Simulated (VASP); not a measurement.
# InSe: what each functional gives, and what it costs, part 4 of 6

Aim: the band gap of InSe at many levels of theory on one cell, with the cost of each. LASPH is on for some levels and off for others; the table marks which. The start is a cell from a database of measured crystal structures.

VASP 6.6.1, plane waves and PAW; the level of theory is named at each step.

So far, least gap on mesh and path (eV): step 2 (bands, level LDA, k 4×4×4) 0.221; step 4 (bands, level r2SCAN, k 4×4×4) 0.855; step 5 (bands, level TB-mBJ, k 4×4×4) 1.37; step 6 (bands, level TPSS, k 4×4×4) 0.566; step 7 (bands, level BLYP, k 4×4×4) 0.384.

The database entry behind the starting cell differs from later determinations by our own check (c about 1.5 % long), so it need not match the best structure at ambient conditions.

### 9. Bands with HSE06, k 4×4×4

This step: HSE06; plane waves and PAW (In_d, Se) (VASP 6.6.1).

HSE06 mixes in a quarter of exact exchange at short range, at far higher cost; in semiconductors this cures much of the gap error, while metals seldom gain.

INCAR reads:

```
SYSTEM = InSe
PREC = Accurate
ENCUT = 400
EDIFF = 1E-06
NELM = 100
ISMEAR = 0
SIGMA = 0.02
LREAL = .FALSE.
ALGO = Normal
LHFCALC = .TRUE.
AEXX = 0.25
GGA = PE
HFSCREEN = 0.2
LASPH = .TRUE.
NBANDS = 25
PRECFOCK = Fast
LORBIT = 11
LWAVE = .FALSE.
LCHARG = .FALSE.
KPAR = 8
```

POSCAR reads:

```
InSe
1.0
    2.0000000000      1.1547005384      8.4400000000
   -2.0000000000      1.1547005384      8.4400000000
    0.0000000000     -2.3094010768      8.4400000000
In Se
2 2
Direct
    0.0000000000      0.0000000000      0.0000000000
    0.1114000000      0.1114000000      0.1114000000
    0.6165000000      0.6165000000      0.6165000000
    0.8281000000      0.8281000000      0.8281000000
```

KPOINTS reads:

```
Automatic mesh
0
Gamma
4 4 4
0 0 0
```

KPOINTS_OPT reads:

```
Line mode
6
Line-mode
Reciprocal
  0.00000000   0.00000000   0.00000000 GAMMA
  0.50000000   0.00000000   0.00000000 L

  0.50000000   0.00000000   0.00000000 L
  0.50000000   0.17914517  -0.17914517 B1

  0.82085483   0.50000000   0.17914517 B
  0.50000000   0.50000000   0.50000000 Z

  0.50000000   0.50000000   0.50000000 Z
  0.00000000   0.00000000   0.00000000 GAMMA

  0.00000000   0.00000000   0.00000000 GAMMA
  0.33957259   0.00000000  -0.33957259 X

  0.66042741   0.33957259   0.00000000 Q
  0.50000000   0.50000000   0.00000000 F

  0.50000000   0.50000000   0.00000000 F
  0.66042741   0.66042741   0.17914517 P1

  0.66042741   0.66042741   0.17914517 P1
  0.50000000   0.50000000   0.50000000 Z

  0.50000000   0.00000000   0.00000000 L
  0.82085483   0.33957259   0.33957259 P
```

The projector-augmented-wave data sets are In_d and Se (PBE family, release 64).

The WAVECAR or CHGCAR of an earlier step is read.

On the command line:

```console
> mpirun -np 8 vasp_std
```

Output:

```text
[banner, memory and clock lines left out]
running    8 mpi-ranks, on    1 nodes
[...]
[... a notice as in an earlier step ...]

 LDA part: xc-table for (Slater+PW92), standard interpolation
 found WAVECAR, reading the header
 POSCAR, INCAR and KPOINTS ok, starting setup
[...]
reading WAVECAR
 the WAVECAR file was read successfully
 initial charge from wavefunction
 entering main loop
       N       E                     dE             d eps       ncg     rms          rms(c)
DAV:   1    -0.171663615951E+02   -0.17166E+02   -0.13924E+00   880   0.148E+01    0.441E+00
DAV:   2    -0.171806163423E+02   -0.14255E-01   -0.16023E-01   670   0.281E+00    0.445E+00
DAV:   3    -0.171752792627E+02    0.53371E-02   -0.22012E-02   912   0.131E+00    0.388E+00
DAV:   4    -0.171749149717E+02    0.36429E-03   -0.44666E-03   733   0.521E-01    0.243E+00
DAV:   5    -0.171747868526E+02    0.12812E-03   -0.45195E-04   909   0.246E-01    0.147E+00
DAV:   6    -0.171746916903E+02    0.95162E-04   -0.11924E-04   994   0.113E-01    0.896E-01
DAV:   7    -0.171746717455E+02    0.19945E-04   -0.53363E-05   846   0.430E-02    0.546E-01
DAV:   8    -0.171746677481E+02    0.39975E-05   -0.68503E-06   656   0.153E-02    0.332E-01
DAV:   9    -0.171746671914E+02    0.55665E-06   -0.20942E-06   586   0.107E-02
   1 F= -.17174667E+02 E0= -.17174667E+02  d E =-.104799E-20
 Start KPOINTS_OPT (optional k-point list driver)
k-point batch [1-13\54]
|                     _     ____    _    _    _____     _                     |
|                    | |   |  _ \  | |  | |  / ____|   | |                    |
|                    | |   | |_) | | |  | | | |  __    | |                    |
|                    |_|   |  _ <  | |  | | | | |_ |   |_|                    |
|                     _    | |_) | | |__| | | |__| |    _                     |
|                    (_)   |____/   \____/   \_____|   (_)                    |
|                                                                             |
|                                                                             |
|     internal error in CHECK_GEN_LAYOUT: G-vectors changed at ik:26 old:     |
|     2118 new: 2117                                                          |
|                                                                             |
|     If you are not a developer, you should not encounter this problem.      |
|     Please submit a bug report.                                             |
|                                                                             |

|                     _     ____    _    _    _____     _                     |
|                    | |   |  _ \  | |  | |  / ____|   | |                    |
|                    | |   | |_) | | |  | | | |  __    | |                    |
[...]
|     Please submit a bug report.                                             |
|                                                                             |

|                     _     ____    _    _    _____     _                     |
|                    | |   |  _ \  | |  | |  / ____|   | |                    |
|                    | |   | |_) | | |  | | | |  __    | |                    |
|                    |_|   |  _ <  | |  | | | | |_ |   |_|                    |
|                     _    | |_) | | |__| | | |__| |    _                     |
|                    (_)   |____/   \____/   \_____|   (_)                    |
|                                                                             |
|                                                                             |
|     internal error in CHECK_GEN_LAYOUT: G-vectors changed at ik:26 old:     |
|     2118 new: 2117                                                          |
|                                                                             |
|     If you are not a developer, you should not encounter this problem.      |
|     Please submit a bug report.                                             |
|                                                                             |

|                     _     ____    _    _    _____     _                     |
|                    | |   |  _ \  | |  | |  / ____|   | |                    |
|                    | |   | |_) | | |  | | | |  __    | |                    |
|                    |_|   |  _ <  | |  | | | | |_ |   |_|                    |
|                     _    | |_) | | |__| | | |__| |    _                     |
|                    (_)   |____/   \____/   \_____|   (_)                    |
|                                                                             |
|                                                                             |
|     internal error in CHECK_GEN_LAYOUT: G-vectors changed at ik:26 old:     |
|     2118 new: 2117                                                          |
|                                                                             |
|     If you are not a developer, you should not encounter this problem.      |
|     Please submit a bug report.                                             |
|                                                                             |

|                     _     ____    _    _    _____     _                     |
|                    | |   |  _ \  | |  | |  / ____|   | |                    |
|                    | |   | |_) | | |  | | | |  __    | |                    |
|                    |_|   |  _ <  | |  | | | | |_ |   |_|                    |
|                     _    | |_) | | |__| | | |__| |    _                     |
|                    (_)   |____/   \____/   \_____|   (_)                    |
|                                                                             |
|                                                                             |
|     internal error in CHECK_GEN_LAYOUT: G-vectors changed at ik:26 old:     |
|     2118 new: 2117                                                          |
|                                                                             |
|     If you are not a developer, you should not encounter this problem.      |
|     Please submit a bug report.                                             |
|                                                                             |

1
1
1
1
1
1
1
1
```

It took 11 min on 8 MPI ranks of Intel Xeon 6975P-C (Granite Rapids), shared host.

The run ended with an error.

VASP's message: “internal error in CHECK_GEN_LAYOUT: G-vectors changed at ik:26 old: 2118 new: 2117”. No number of this run is used.

### 10. Starting orbitals for the hybrid with PBEsol, k 4×4×4 (run 2)

This step: PBEsol; plane waves and PAW (In_d, Se) (VASP 6.6.1).

Again a semilocal start for the hybrid that follows.

INCAR reads:

```
SYSTEM = InSe
PREC = Accurate
ENCUT = 407
EDIFF = 1E-05
NELM = 100
ISMEAR = 0
SIGMA = 0.02
LREAL = .FALSE.
ALGO = Normal
GGA = PS
NBANDS = 25
LORBIT = 11
LWAVE = .TRUE.
LCHARG = .FALSE.
KPAR = 8
```

POSCAR is that of step 9.

KPOINTS is that of step 9.

On the command line:

```console
> mpirun -np 8 vasp_std
```

Output:

```text
[... set-up lines as in an earlier step ...]
 entering main loop
       N       E                     dE             d eps       ncg     rms          rms(c)
DAV:   1     0.306692386505E+03    0.30669E+03   -0.15154E+04   650   0.141E+03
DAV:   2     0.173605387385E+02   -0.28933E+03   -0.28224E+03   682   0.363E+02
DAV:   3    -0.147172571930E+02   -0.32078E+02   -0.31679E+02   845   0.139E+02
DAV:   4    -0.159381042395E+02   -0.12208E+01   -0.12190E+01   739   0.300E+01
DAV:   5    -0.159934940122E+02   -0.55390E-01   -0.55385E-01  1051   0.558E+00    0.655E+00
DAV:   6    -0.155432427783E+02    0.45025E+00   -0.95211E-01   881   0.169E+01    0.395E+00
DAV:   7    -0.155114648532E+02    0.31778E-01   -0.36302E-01   881   0.483E+00    0.112E+00
DAV:   8    -0.155079179994E+02    0.35469E-02   -0.32883E-02  1010   0.210E+00    0.573E-01
DAV:   9    -0.155080906668E+02   -0.17267E-03   -0.48725E-03   800   0.505E-01    0.139E-01
DAV:  10    -0.155081136857E+02   -0.23019E-04   -0.31969E-04   995   0.145E-01    0.705E-02
DAV:  11    -0.155081796442E+02   -0.65959E-04   -0.12526E-04   694   0.111E-01    0.175E-02
DAV:  12    -0.155081765493E+02    0.30949E-05   -0.10199E-05   470   0.434E-02
   1 F= -.15508177E+02 E0= -.15508177E+02  d E =-.329846E-19
 writing wavefunctions
```

Run time: 24 s. Hardware: 8 MPI ranks; peak memory 3.6 GiB.

From OUTCAR (step 10):

```text
   ENCUT  =  407.0 eV  29.91 Ry    5.47 a.u.  14.39 14.39 14.39*2*pi/ulx,y,z

   NELECT =      38.0000    total number of electrons

 E-fermi :   4.1093

 k-point     2 :       0.2500   -0.0000    0.0000
  band No.  band energies     occupation
    ...
     15       0.4658      2.00000
     16       1.9309      2.00000
     17       2.0864      2.00000
     18       2.2234      2.00000
     19       2.9699      2.00000
     20       5.9237      0.00000
     21       6.1202      0.00000
     22       7.9330      0.00000
     23       8.1462      0.00000
     24       8.7083      0.00000
    ...

  Total        0.7095468      0.7095468     -0.3746810     -0.0000000      0.0000000      0.0000000
  in kB        9.7207234      9.7207234     -5.1330936     -0.0000000      0.0000000      0.0000000
  external PRESSURE =       4.7694510 kB  Pullay stress =       0.0000000 kB

 POSITION                                       TOTAL-FORCE (eV/Angst)
 -----------------------------------------------------------------------------------
      0.00000      0.00000      0.00000         0.000000      0.000000      0.291095
      0.00000      0.00000      2.82065         0.000000      0.000000     -0.308105
      0.00000      0.00000     15.60978         0.000000     -0.000000     -0.096408
      0.00000      0.00000     20.96749         0.000000     -0.000000      0.113417
 -----------------------------------------------------------------------------------
    total drift:                               -0.000000     -0.000000     -0.000728

  FREE ENERGIE OF THE ION-ELECTRON SYSTEM (eV)
  ---------------------------------------------------
  free  energy   TOTEN  =       -15.5081765493 eV

  energy  without entropy=      -15.5081765493  energy(sigma->0) =      -15.50817655

[... 7 parts as in an earlier step ...]

[... 9 further parts left out ...]
```

This step gave:

```yaml
fermi_energy: 4.109 eV
pressure: 0.4769 GPa
```

Force by atom:

| atom | x (eV/Å) | y (eV/Å) | z (eV/Å) | size |
| --- | --- | --- | --- | --- |
| In1 | 0.000 | 0.000 | 0.291 | 0.291 |
| In2 | 0.000 | 0.000 | -0.308 | 0.308 |
| Se3 | 0.000 | 0.000 | -0.096 | 0.096 |
| Se4 | 0.000 | 0.000 | 0.113 | 0.113 |

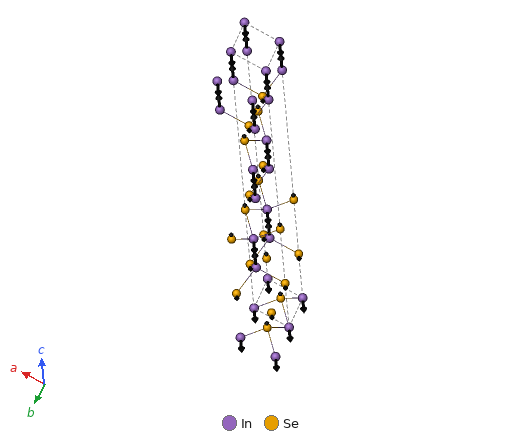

Force as arrows, the longest 0.308 eV/Å. Bonds to atoms that aren't drawn are left out. 1×2×1 conventional cells are drawn. Some periodic images of atoms are drawn too.

### 11. Bands with HSE06, k 4×4×4 (run 2)

This step: HSE06; plane waves and PAW (In_d, Se) (VASP 6.6.1).

INCAR reads:

```
SYSTEM = InSe
PREC = Accurate
ENCUT = 407
EDIFF = 1E-06
NELM = 100
ISMEAR = 0
SIGMA = 0.02
LREAL = .FALSE.
ALGO = Normal
LHFCALC = .TRUE.
AEXX = 0.25
GGA = PE
HFSCREEN = 0.2
LASPH = .TRUE.
NBANDS = 25
PRECFOCK = Fast
LORBIT = 11
LWAVE = .FALSE.
LCHARG = .FALSE.
KPAR = 8
```

POSCAR is that of step 10.

KPOINTS is that of step 10.

KPOINTS_OPT is that of step 9.

The WAVECAR or CHGCAR of an earlier step is read.

On the command line:

```console
> mpirun -np 8 vasp_std
```

Output:

```text
[... set-up lines as in an earlier step ...]
 entering main loop
       N       E                     dE             d eps       ncg     rms          rms(c)
DAV:   1    -0.171671569658E+02   -0.17167E+02   -0.13897E+00   880   0.148E+01    0.441E+00
DAV:   2    -0.171814169641E+02   -0.14260E-01   -0.16038E-01   670   0.281E+00    0.445E+00
DAV:   3    -0.171760847087E+02    0.53323E-02   -0.22086E-02   911   0.131E+00    0.388E+00
DAV:   4    -0.171757264784E+02    0.35823E-03   -0.44664E-03   734   0.522E-01    0.243E+00
DAV:   5    -0.171755973586E+02    0.12912E-03   -0.44903E-04   918   0.246E-01    0.147E+00
DAV:   6    -0.171755027752E+02    0.94583E-04   -0.11983E-04   996   0.113E-01    0.897E-01
DAV:   7    -0.171754832278E+02    0.19547E-04   -0.53205E-05   837   0.429E-02    0.546E-01
DAV:   8    -0.171754793636E+02    0.38643E-05   -0.67821E-06   681   0.152E-02    0.332E-01
DAV:   9    -0.171754787956E+02    0.56798E-06   -0.20905E-06   594   0.107E-02
   1 F= -.17175479E+02 E0= -.17175479E+02  d E =-.107316E-20
 Start KPOINTS_OPT (optional k-point list driver)
k-point batch [1-13\54]
 -----------------------------------------------------------------------------
|                     _     ____    _    _    _____     _                     |
|                    | |   |  _ \  | |  | |  / ____|   | |                    |
|                    | |   | |_) | | |  | | | |  __    | |                    |
|                    |_|   |  _ <  | |  | | | | |_ |   |_|                    |
|                     _    | |_) | | |__| | | |__| |    _                     |
|                    (_)   |____/   \____/   \_____|   (_)                    |
|                                                                             |
|                                                                             |
|     internal error in CHECK_GEN_LAYOUT: G-vectors changed at ik:26 old:     |
|     2166 new: 2163                                                          |
|                                                                             |
|     If you are not a developer, you should not encounter this problem.      |
|     Please submit a bug report.                                             |
|                                                                             |
 -----------------------------------------------------------------------------

 -----------------------------------------------------------------------------
|                     _     ____    _    _    _____     _                     |
|                    | |   |  _ \  | |  | |  / ____|   | |                    |
|                    | |   | |_) | | |  | | | |  __    | |                    |
|                    |_|   |  _ <  | |  | | | | |_ |   |_|                    |
|                     _    | |_) | | |__| | | |__| |    _                     |
[...]
|                    |_|   |  _ <  | |  | | | | |_ |   |_|                    |
|                     _    | |_) | | |__| | | |__| |    _                     |
|                    (_)   |____/   \____/   \_____|   (_)                    |
|                                                                             |
|                                                                             |
|     internal error in CHECK_GEN_LAYOUT: G-vectors changed at ik:26 old:     |
|     2166 new: 2163                                                          |
|                                                                             |
|     If you are not a developer, you should not encounter this problem.      |
|     Please submit a bug report.                                             |
|                                                                             |
 -----------------------------------------------------------------------------

 -----------------------------------------------------------------------------
|                     _     ____    _    _    _____     _                     |
|                    | |   |  _ \  | |  | |  / ____|   | |                    |
|                    | |   | |_) | | |  | | | |  __    | |                    |
|                    |_|   |  _ <  | |  | | | | |_ |   |_|                    |
|                     _    | |_) | | |__| | | |__| |    _                     |
|                    (_)   |____/   \____/   \_____|   (_)                    |
|                                                                             |
|                                                                             |
|     internal error in CHECK_GEN_LAYOUT: G-vectors changed at ik:26 old:     |
|     2166 new: 2163                                                          |
|                                                                             |
|     If you are not a developer, you should not encounter this problem.      |
|     Please submit a bug report.                                             |
|                                                                             |
 -----------------------------------------------------------------------------

 -----------------------------------------------------------------------------
|                     _     ____    _    _    _____     _                     |
|                    | |   |  _ \  | |  | |  / ____|   | |                    |
|                    | |   | |_) | | |  | | | |  __    | |                    |
|                    |_|   |  _ <  | |  | | | | |_ |   |_|                    |
|                     _    | |_) | | |__| | | |__| |    _                     |
|                    (_)   |____/   \____/   \_____|   (_)                    |
|                                                                             |
|                                                                             |
|     internal error in CHECK_GEN_LAYOUT: G-vectors changed at ik:26 old:     |
|     2166 new: 2163                                                          |
|                                                                             |
|     If you are not a developer, you should not encounter this problem.      |
|     Please submit a bug report.                                             |
|                                                                             |
 -----------------------------------------------------------------------------

1
1
1
1
1
1
1
1
```

Wall time 10 min (8 MPI ranks).

The run ended with an error.

VASP's message: “internal error in CHECK_GEN_LAYOUT: G-vectors changed at ik:26 old: 2166 new: 2163”. No number of this run is used.

(Continued in part 5 of 6.)

[Lines on the potential files, build, host, timing and source positions are cut from VASP's logs without a mark.]

[Logs are printed without paths, hosts, clocks, repeated set-up lines and the standing remarks that a program may print on its own settings, such as how far it seeks lower states.]

[Hosts, paths, dates, database ids (printed as entryN), source tags and the programs' standing remarks are cut or masked in the printed files.]

[A measured line is paired with the nearest computed mode of its activity, which favours agreement.]

[In band tables of VASP the shares of atoms and orbitals are scaled to a sum of 1 inside the atoms' spheres.]
